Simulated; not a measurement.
## CH₂OZn: single-point calculation

- system: CH₂OZn
- method: RKS PBE-D4/def2-TZVPP

The geometry is a minimum found at another level. The geometry comes from this level: PBE0-D4/def2-TZVP.

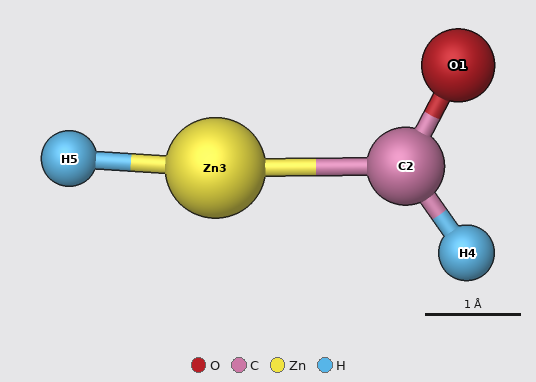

**Figure 1.** The structure (ball-and-stick view, seen on its broad side; atoms are numbered from 1 in the order of the input). Sticks mark near contacts. Bond lengths as drawn: C–H 1.12 Å, C–O 1.21 Å, C–Zn 2.00 Å and H–Zn 1.54 Å.

Input file
```yaml
crystal:
  periodic: [false, false, false]
  atoms:
    - {symbol: O, position_ang: [-0.456151, -1.330004, 1.059667]}
    - {symbol: C, position_ang: [-0.612320, -0.611270, 0.100404]}
    - {symbol: Zn, position_ang: [0.738939, 0.830462, -0.225858]}
    - {symbol: H, position_ang: [-1.505333, -0.795288, -0.549397]}
    - {symbol: H, position_ang: [1.834866, 1.906110, -0.384806]}
basis:
  gaussian: {orbitals: def2-TZVPP}
hamiltonian: {xc: pbe, dispersion: d4}
```

Launch command:
```bash
dft run in.yaml --threads 2 --pin off --events-out ev --progress --plain --max-ram 4352MiB
```

Log
```
Functional definition: PBE
  name "PBE"
  cite "Perdew, Burke & Ernzerhof, Phys. Rev. Lett. 77, 3865 (1996) doi:10.1103/PhysRevLett.77.3865"
  parent pbe
  parameter kappa = 0.804
  parameter beta = 0.06672455060314922
  exchange = pbe_x(kappa = kappa, mu = beta*pi^2/3)
  correlation = pbe_c(beta = beta)
948 factors; their error is unknown
mean field evaluation 1: about -51515.2336 eV, gradient 8.7e1 eV
mean field evaluation 2: about -51386.6360 eV, gradient 2.5e2 eV
mean field evaluation 4: about -51523.5583 eV, gradient 3.6e1 eV
mean field evaluation 8: about -51525.5718 eV, gradient 1.7e-1 eV
mean field evaluation 16: about -51525.5557 eV, gradient 2.7e-4 eV
mean field -51525.55565662 eV, -1893.5292451047 hartree, gradient 6.2e-5 eV, S^2 0.000000; 0 other end points of the search recorded, 0 dependent functions left out
reference -51525.55569755 eV, -1893.5292466090 hartree; 23, 23 occupied and 131, 131 virtual orbitals, 948 factors
Total energy: -51525.62191184 eV, -1893.5316799393 hartree
```

Results in brief

```tsv
quantity	value
outcome	converged
total energy	−51525.6219 eV
mean-field energy	−51525.5557 eV
dispersion energy	−0.0662 eV
SCF solution under orbital rotations	stable
hardware	2 threads of Arm Neoverse V1, 23 GiB of memory available, shared host
wall time	1.8 s (CPU time 3.3 s)
peak memory	0.16 GiB
```
